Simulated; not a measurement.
# Si_Zn in ZnO (P6_3mc), charge 0, part 2 of 2

How does the lattice of ZnO (P6_3mc) respond to Si_Zn at charge 0, and which states lie at the filling edge? The model is a cell of 72 host atoms with 1 Zn taken out and 1 Si put in.

Plane-wave PAW DFT, r2SCAN; relaxation and single points of a defect supercell.

So far: The starting structure; Relaxation, r2SCAN.

### Step 2. Relaxation, r2SCAN (continued)

Level of this step: plane-wave PAW DFT, r2SCAN; relaxation of all atoms of a defect supercell; PAW set soft_1.

Relaxation path:

| step | energy less that of the first step (eV) | largest force component (eV/Å) |
| --- | --- | --- |
| 1 | 0.0000 | 2.3495 |
| 2 | -1.2251 | 2.4909 |
| 3 | -3.3127 | 2.1679 |
| 4 | -3.0943 | 4.5621 |
| 5 | -3.6959 | 0.2509 |
| 6 | -3.6381 | 0.3993 |
| 7 | -3.7168 | 0.0818 |
| 8 | -3.7218 | 0.0322 |
| 9 | -3.7221 | 0.0133 |

Relaxation steps 4, 6 were tried and not accepted.

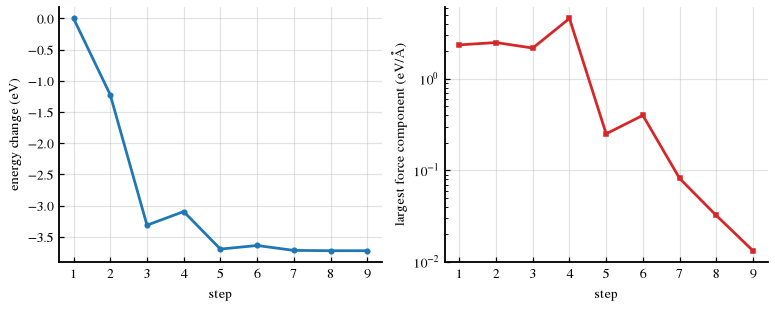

Energy and largest force along the relaxation.

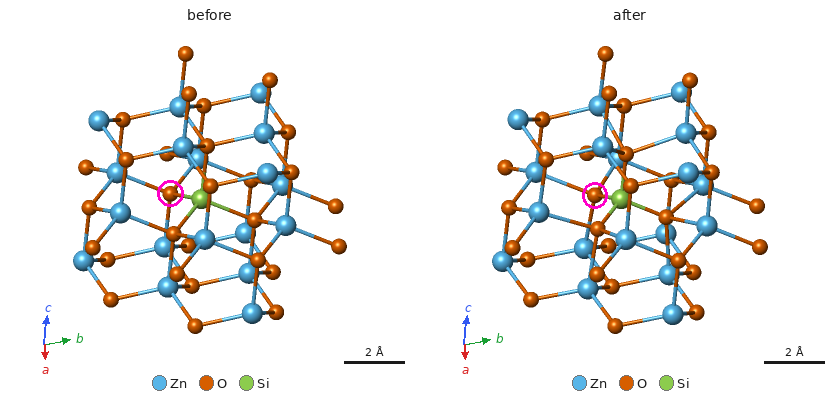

Before and after: the atoms that start within 5 Å of the centre. O11, which moves most, is ringed if it is among them.

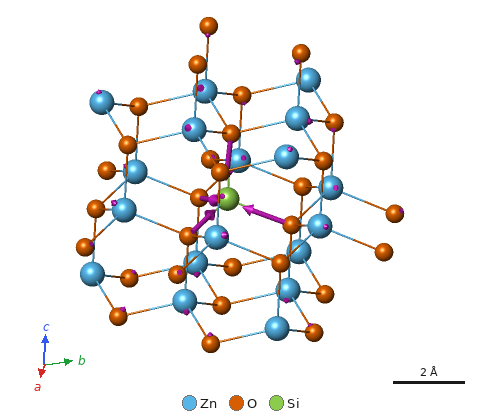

Displacements in the relaxation from the typed sites near the centre, exaggerated, the mean shift taken out; the longest in the cell stands for 0.33 Å.

The atoms that moved most (Å, from the sites as typed, ahead of the random displacement, the mean shift of all atoms taken out):

| atom | dx | dy | dz | length |
| --- | --- | --- | --- | --- |
| O11 | 0.283 | 0.140 | 0.092 | 0.329 |
| O43 | 0.019 | -0.313 | 0.101 | 0.329 |
| O40 | 0.021 | -0.015 | -0.302 | 0.303 |
| O35 | -0.234 | 0.138 | 0.101 | 0.290 |
| Zn62 | 0.032 | 0.035 | 0.023 | 0.053 |
| Zn13 | -0.043 | -0.020 | -0.005 | 0.048 |
| Zn37 | 0.038 | -0.021 | 0.019 | 0.048 |
| Zn30 | -0.014 | -0.041 | 0.020 | 0.047 |

The largest force component ends at 0.0133 eV/Å, within the tolerance of 0.02 eV/Å. The energy fell by 3.72 eV, counted from the randomly displaced start.

Neighbours of Si38 at the end:

| atom | distance (Å) |
| --- | --- |
| O11 | 1.658 |
| O43 | 1.658 |
| O40 | 1.663 |
| O35 | 1.663 |
| Zn45 | 3.220 |
| Zn37 | 3.223 |
| Zn13 | 3.226 |
| Zn33 | 3.234 |
| Zn30 | 3.243 |
| Zn62 | 3.247 |
| O36 | 3.248 |
| Zn41 | 3.251 |
| Zn9 | 3.254 |
| Zn6 | 3.259 |
| Zn70 | 3.262 |
| Zn46 | 3.277 |

### Step 3. Levels and charges at this geometry

The relaxed structure is kept and the sampling changed to a 2×2×2 shifted mesh. This run also reports how far each state near the gap is spread, and the spin density at the nuclei.

The sampling is now a 2×2×2 shifted mesh.

Contents of q0_M2.point/input.yaml:

```yaml
crystal:
  checkpoint: "../q0_M2.relax.run"
  host: checkpoint
basis:
  ecutwfc: 500
  xc_grid: 2
hamiltonian:
  xc: r2scan
  pseudopotentials: { kind: paw, paw: { folder: soft_1 } }
kpoints:
  mp_grid: { grid: [2, 2, 2], shift: [0.5, 0.5, 0.5] }
magnetization:
  spin_polarized: true
  initial_magnetization: 2
  spin_locking: { lock_magnetization: hard }
scf:
  occupations: { method: fermi_dirac, width: 0.01 }
  max_iter: 100
output:
  forces: true
  eigenvalues: true
  charged_corrections:
    epsilon: [5.3, 5.3, 5.34]
    static_epsilon: [10.07, 10.07, 10.93]
    defect_position: [0.444444, 0.555556, 0.500209]
  eigenstates: { localisation: true }
  populations: true
  efg: {}
  band_densities: [{ bands: [v1, v1] }, { bands: [c1, c1] }]
  write_density: true
  write_potential: true
  volumetric_format: npy
checkpoint:
  read: "../q0_M2.relax.run"
  write: "../q0_M2.point.run"
  compress: false
  write_wavefunctions: false
  write_every: 100000
```

Run with:

```
$ dft run input.yaml --threads 4 --pin off --max-ram 15073MiB --backend cpu --events-out ev --progress --plain --runs-dir out
```

Numbers of over 12 decimals in the logs are rounded to 6 here.

Log:

```text
[...]
crystal.checkpoint: the structure is that of <dir>, a `relax` run, at its step 9: its result, under r2scan at a charge of 0 e; 72 atoms read, 0 with a starting moment; crystal.structure_sha256 for this input is
[...]
Crystal: 72 atoms, lattice volume = 850.248 Å³
Basis set: ecut = 500 eV, 21561 PW (Γ), exchange–correlation on 144×144×160 points (8 copies of the dense FFT grid, shifted against one another)
Bands: 393, of which v1, the nominal top of the filled ones, is band 320 counted from 1 (319 counted from 0)
Symmetry: 1 space group operations
[...]
k-points: 4 of 8 (time reversal used)
[...]
Stability of the state it starts from, as read at its close in the collinear treatment: not read, because the mixer in use, unlike msr1, does not test its closes by its own steps (another_mixer); its run was given moments
Starting moments: Σ|m| = 2 μB on 72 of 72 sites; this step starts from the density that it was given
[...]
SCF iter  12: F=-137531.262480 eV  HF=-137531.262480 eV  |F-HF|=6.26e-9  |Δ(HF+E_count)|=   7.57e-9  Δρ=7.44e-7 (↑7.44e-7 ↓7.09e-7)  dr2=1.32e-8  dr2_τ=7.57e-11  dr2_m=1.54e-10  M=2.000 μB ∫|m|=2.063 μB  ethr=5.94e-12  ⟨swp⟩=6.5  Hψ=15836  notcnv=0
SCF 1 converged in 12 iterations: F = -137531.262480 eV  dr2 = 1.32e-8
[...]
this state was not tested for a lower state beside it, because the mixer in use, unlike msr1, does not test its closes by its own steps (another_mixer; see scf.mixing.algorithm and scf.lower_state_search)
SCF converged after 12 iterations
Magnetization: 2.0000 μB (321.0000 up, 319.0000 down)
Absolute magnetization: 2.0930 μB (∫|ρ↑−ρ↓|, with the PAW one-centre terms)
[...]
Per-site moments (μB) at R_I (Å): [(0.00229402, 0.807865), (0.00353134, 0.810708), (0.020376, 0.802829), [... 69 left out ...]
Free energy (F): -137531.262480 eV
[...]
Internal energy: -137531.262468 eV  (E = F + TS)
E sigma→0 (E₀):  -137531.262474 eV
Entropy (-TS):   -0.000013 eV (-0.000 meV/atom)
Fermi energy:    9.492441 (↑ 10.220233, ↓ 7.862850) eV
[...]
--- Forces (eV/Å), atoms counted from 1 ---
  atom   1  Zn     0.00716102    -0.00054705    -0.01319433
  atom   2  Zn     0.03855323    -0.03166783    -0.00036777
  [... 6 atoms left out ...]
  atom   9  Zn     0.01667777    -0.00798886    -0.04240951
  [... 1 atom left out ...]
  atom  11  O     -0.07900985    -0.01372402     0.02870234
  [... 1 atom left out ...]
  atom  13  Zn     0.01831174    -0.01823913     0.03947247
  [... 21 atoms left out ...]
  atom  35  O     -0.07313819     0.03562872     0.01071164
  atom  36  O     -0.04307303     0.04551558     0.01758348
  [... 1 atom left out ...]
  atom  38  Si     0.06798523    -0.02465724     0.04016329
  [... 1 atom left out ...]
  atom  40  O     -0.06476632     0.02620450    -0.07709382
  atom  41  Zn     0.01670279    -0.03072691    -0.04184838
  [... 1 atom left out ...]
  atom  43  O     -0.02237436     0.06214487    -0.02551535
  [... 1 atom left out ...]
  atom  45  Zn     0.02551375     0.01599474     0.02079833
  [... 27 atoms left out ...]
  max |Σ_I F_I| component: 9.57e-4 eV/Å
--- PAW observables at the nuclei: V_zz in 10²¹ V/m², potentials from the cell's mean, atoms counted from 1 ---
  [... 16 lines on atoms farther from the defect left out ...]
  atom   9  Zn V_zz =    +6.942233   η = 0.0436   by run symmetry: allowed
            electrostatic potential = -3945.497085 V   contact ρ = 169867.558544 e/Å³   contact ρ_s (e/Å³): all electrons +1.805240, valence +1.812946
  [... 2 lines on atoms farther from the defect left out ...]
  atom  11  O  V_zz =    +4.580073   η = 0.1083   by run symmetry: allowed
[...]
atom  13  Zn V_zz =    +6.493775   η = 0.1125   by run symmetry: allowed
[...]
atom  35  O  V_zz =    +4.375959   η = 0.1469   by run symmetry: allowed
[...]
atom  36  O  V_zz =    +0.251020   η = 0.8056   by run symmetry: allowed
[...]
atom  38  Si V_zz =    +0.136407   η = 0.6722   by run symmetry: allowed
[...]
atom  40  O  V_zz =    +4.412228   η = 0.0554   by run symmetry: allowed
[...]
atom  41  Zn V_zz =    +6.919255   η = 0.0556   by run symmetry: allowed
[...]
atom  43  O  V_zz =    +4.575106   η = 0.1315   by run symmetry: allowed
[...]
atom  45  Zn V_zz =    +6.407274   η = 0.1016   by run symmetry: allowed
[...]
--- Band table (eV; the first three rows and the last of 8) ---
[...]
[... further k-points left out ...]
--- Löwdin populations: 72 sites ---
  site symbol       q [e]    m [muB]
     0     Zn     10.5329     0.0189
     1     Zn     10.5445     0.0273
  [... 6 atoms left out ...]
     8     Zn     10.5624     0.0452
  [... 1 atom left out ...]
    10      O      7.0463     0.0210
  [... 1 atom left out ...]
    12     Zn     10.5610     0.0453
  [... 21 atoms left out ...]
    34      O      7.0480     0.0151
    35      O      7.3245     0.0216
  [... 1 atom left out ...]
    37     Si      2.4314     0.0206
  [... 1 atom left out ...]
    39      O      7.0518     0.0171
    40     Zn     10.5654     0.0473
  [... 1 atom left out ...]
    42      O      7.0467     0.0209
  [... 1 atom left out ...]
    44     Zn     10.5588     0.0441
  [... 27 atoms left out ...]
  spilling = 0.009286 (of n_electrons = 640.000000)
--- Band densities, each state counted as filled ---
  window                                       electrons  max residual (eV)  cut levels
  bands: [v1, v1]                    1.000000 + 1.000000             1.6e-4           0
  bands: [c1, c1]                    1.000000 + 1.000000             1.6e-4           0
```

Wall time 11 min (4 threads of Arm Neoverse V1, shared host); peak memory 8.2 GiB; 42 min of CPU time.

Under r2SCAN at a 2×2×2 shifted mesh the largest force component on this structure is 0.09 eV/Å.

States next to the filling edge at the first k-point, on the run's own zero (eigenstates.tsv). The participation number counts the atoms that a state is spread over, of 72; bands count from 0.

| spin | band | energy (eV) | occupation | participation | largest share on | share |
| --- | --- | --- | --- | --- | --- | --- |
| down | 313 | 6.431 | 1.00 | 46.9 | O4 | 0.05 |
| down | 314 | 6.499 | 1.00 | 47.7 | O15 | 0.04 |
| down | 315 | 6.515 | 1.00 | 45.1 | O31 | 0.05 |
| down | 316 | 6.536 | 1.00 | 45.6 | O39 | 0.05 |
| down | 317 | 6.646 | 1.00 | 51.1 | O20 | 0.03 |
| down | 318 | 6.753 | 1.00 | 42.9 | O55 | 0.05 |
| down | 319 | 9.441 | 0.00 | 70.0 | O51 | 0.02 |
| down | 320 | 10.243 | 0.00 | 55.4 | Zn14 | 0.03 |
| down | 321 | 10.377 | 0.00 | 58.5 | Zn30 | 0.03 |
| down | 322 | 10.608 | 0.00 | 68.9 | Zn9 | 0.02 |
| down | 323 | 11.163 | 0.00 | 54.2 | Zn13 | 0.03 |
| up | 315 | 6.477 | 1.00 | 46.7 | O31 | 0.05 |
| up | 316 | 6.502 | 1.00 | 45.4 | O39 | 0.05 |
| up | 317 | 6.607 | 1.00 | 51.1 | O20 | 0.04 |
| up | 318 | 6.719 | 1.00 | 42.8 | O55 | 0.05 |
| up | 319 | 9.351 | 1.00 | 69.5 | O51 | 0.02 |
| up | 320 | 10.128 | 1.00 | 54.4 | Zn14 | 0.03 |
| up | 321 | 10.310 | 0.00 | 58.7 | Zn30 | 0.03 |
| up | 322 | 10.520 | 0.00 | 68.5 | Zn9 | 0.02 |
| up | 323 | 11.058 | 0.00 | 53.9 | Zn13 | 0.03 |
| up | 324 | 11.244 | 0.00 | 56.4 | O28 | 0.03 |
| up | 325 | 11.913 | 0.00 | 55.7 | Zn46 | 0.05 |

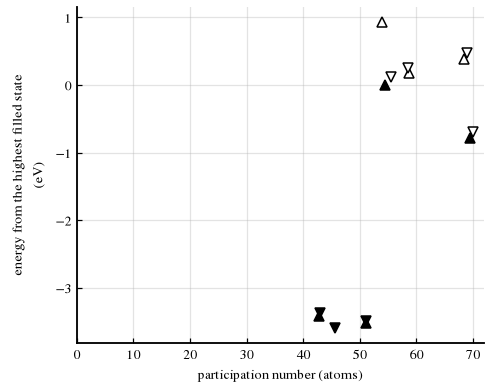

States next to the filling edge at the first k-point: energy against spread. Filled marks are occupied, open marks empty; triangles up and down are the spins.

Under r2SCAN at the first k-point of a 2×2×2 shifted mesh, the highest filled state is spin up, spread over 54 of 72 atoms, and the lowest empty one, 0.69 eV below it, is spin down, spread over 70 of 72 atoms.

Löwdin populations of the atoms near the centre, and their excess over far atoms of the same element, which can also hold differences between inequivalent host sites (the log counts sites from 0):

| atom | distance from the centre (Å) | electrons | excess |
| --- | --- | --- | --- |
| Si38 | 0.03 | 2.431 | - |
| O43 | 1.64 | 7.047 | -0.270 |
| O11 | 1.64 | 7.046 | -0.271 |
| O40 | 1.68 | 7.052 | -0.265 |
| O35 | 1.69 | 7.048 | -0.269 |
| Zn45 | 3.22 | 10.559 | 0.013 |
| Zn13 | 3.23 | 10.561 | 0.015 |
| Zn41 | 3.23 | 10.565 | 0.020 |

The atoms' spheres hold 0.89 of the 2 μB, none over 0.03 μB.

Contact couplings A = (2/3) μ0 ge μB gN μN ρs / (2S h), for each element's most abundant magnetic isotope:

| atom | isotope | distance from the centre (Å) | contact spin density (e/Å³) | A (MHz) |
| --- | --- | --- | --- | --- |
| O51 | 17O | 4.98 | 1.40 | -63.0 |
| O11 | 17O | 1.64 | 1.21 | -54.1 |
| O59 | 17O | 4.96 | 1.20 | -53.9 |
| O43 | 17O | 1.64 | 1.20 | -53.9 |
| O27 | 17O | 4.97 | 1.19 | -53.4 |
| Zn14 | 67Zn | 3.25 | 2.57 | 53.3 |
| Zn46 | 67Zn | 3.25 | 2.48 | 51.6 |
| O47 | 17O | 4.91 | 0.995 | -44.7 |
| O44 | 17O | 4.56 | 0.994 | -44.6 |
| O15 | 17O | 4.92 | 0.988 | -44.4 |

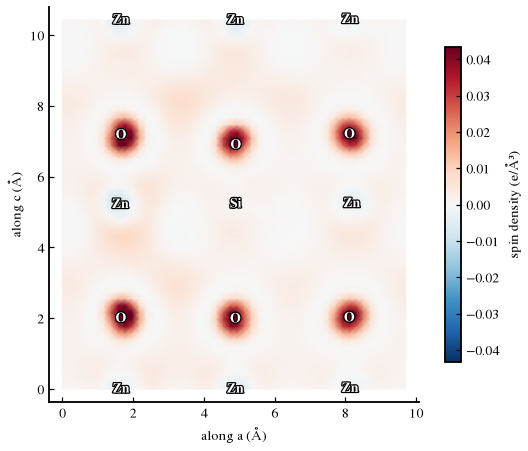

Spin density in the ac plane at fractional y = 0.556, through the centre, with atoms of Zn and O and Si within 0.45 Å of it.

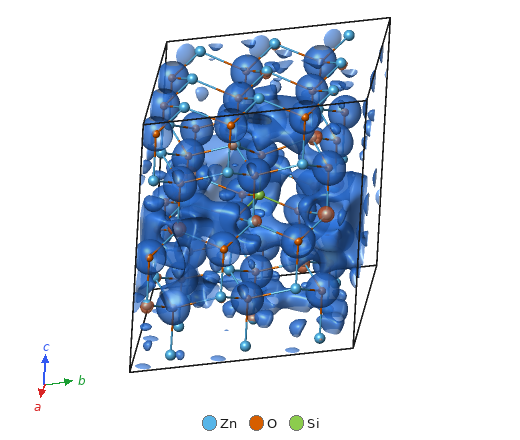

Surfaces of spin density = ±0.0034 e/Å³, which hold about 50 % of the integral of its size. The two colours are the two signs.

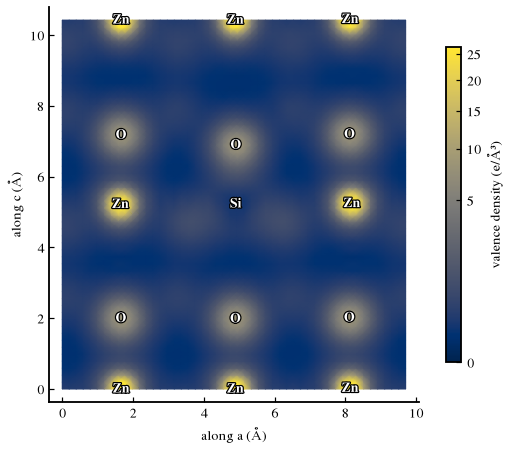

Valence density in the ac plane at fractional y = 0.556, through the centre, with atoms of Zn and O and Si within 0.45 Å of it. It is the smooth field of the valence electrons, not physical close to the nuclei. The colour scale is stretched toward low values.

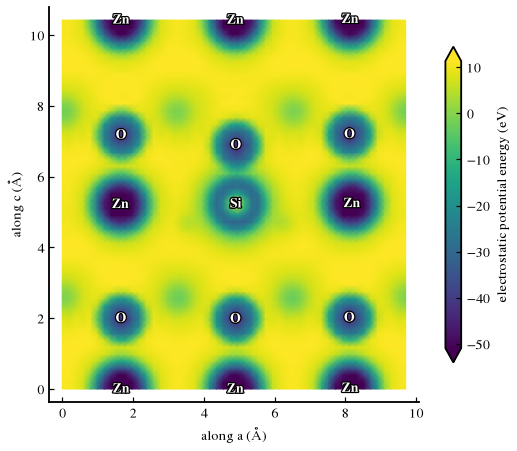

Electrostatic potential energy in the ac plane at fractional y = 0.556, through the centre, with atoms of Zn and O and Si within 0.45 Å of it. With pseudopotentials it is smooth inside the atoms' cores, unlike the true potential.

### Step 4. Outcome

- charge: 0
- total moment: 2.00 μB, locked in the input
- energy over the lowest state of this charge, uncorrected: 1.05 eV
- energy gained in the first finished relaxation of this state as set up: 3.72 eV, from the randomly displaced start
- largest displacement from the ideal sites: 0.33 Å
- neighbours of Si38: O 1.66, O 1.66, O 1.66, O 1.66, Zn 3.22, Zn 3.22, Zn 3.23, Zn 3.23, Zn 3.24, Zn 3.25, O 3.25, Zn 3.25, Zn 3.25, Zn 3.26 Å
- move of Si38 off its site: 0.03 Å
- highest filled state at the first k-point: spin up, spread over 54 of 72 atoms
- lowest empty state at the first k-point: 0.69 eV below it, spin down, spread over 70 of 72 atoms

In words: At charge 0 the cell relaxes by 3.72 eV from its start (a figure that depends in part on that start) in its first finished relaxation; after the last one (r2SCAN) atoms stand up to 0.33 Å from the ideal sites; at the first k-point the highest filled state is spread over 54 of 72 atoms and the lowest empty one lies 0.69 eV below it. Another run of this charge, with another spin or start, lies 1.05 eV lower under r2SCAN at a 2×2×2 shifted mesh, so this is not the ground state. The energy fell by 3.722 eV from the randomly displaced start; against the sites as typed, O11 ends farthest off, by 0.33 Å, once the mean shift is taken out. Under r2SCAN the spin or a carrier reads as spread out; as far as it is, those hyperfine couplings shrink as the cell grows and aren't those of a centre alone. Keep in mind: r2SCAN makes the gap too small and tends to spread out bound carriers.

[Logs are printed without paths, hosts, clocks, repeated set-up lines and the standing remarks that a program may print on its own settings, such as how far it seeks lower states.]

[Hosts, paths, dates, database ids (printed as entryN), source tags and the programs' standing remarks are cut or masked in the printed files.]

[A defect's name tells the site on which it was built; relaxed atoms can leave that site.]

[For some hosts the program warned that the k-mesh of the response run may be too coarse for force constants and the static dielectric constant; such warnings are not shown here.]
